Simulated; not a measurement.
# Atoms in PdSb

PdSb (space group P6₃/mmc, No. 194); a = 4.053 Å and c = 5.530 Å. This is the relaxed structure, by LDA.

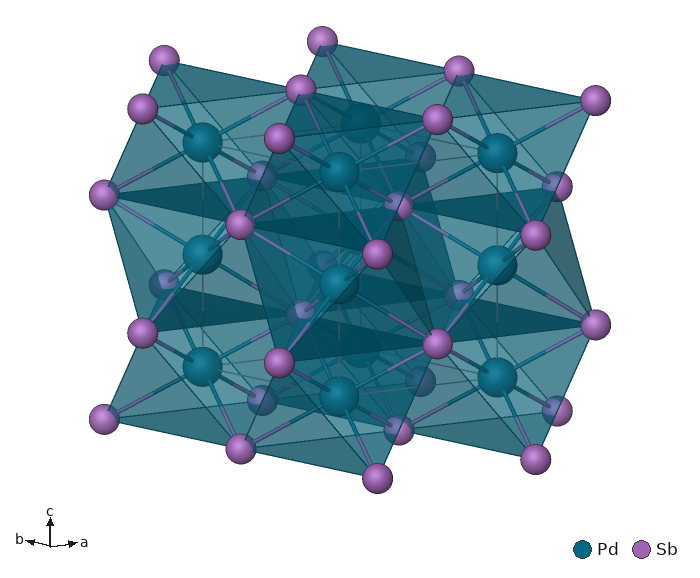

The Pd atoms sit inside the shaded polyhedra. Thin lines mark the conventional cell. Atoms beyond the cell are drawn where they complete the neighbours of those inside.

Each Pd has six Sb neighbours, 2.72 Å away, at the corners of a distorted octahedron. The PdSb₆ octahedra share faces, edges and corners with one another. Each Sb is bound to six Pd. The bonds link all atoms into one three-dimensional net.

The conventional cell holds 2 formula units in 78.7 Å³, which makes a density of 9.63 g/cm³.

Run time: 17 s on 4 threads of Arm Neoverse V1, shared host (cell relaxation, LDA, SbPd, 4 atoms, k-mesh 12×12×6, cutoff 420 eV).
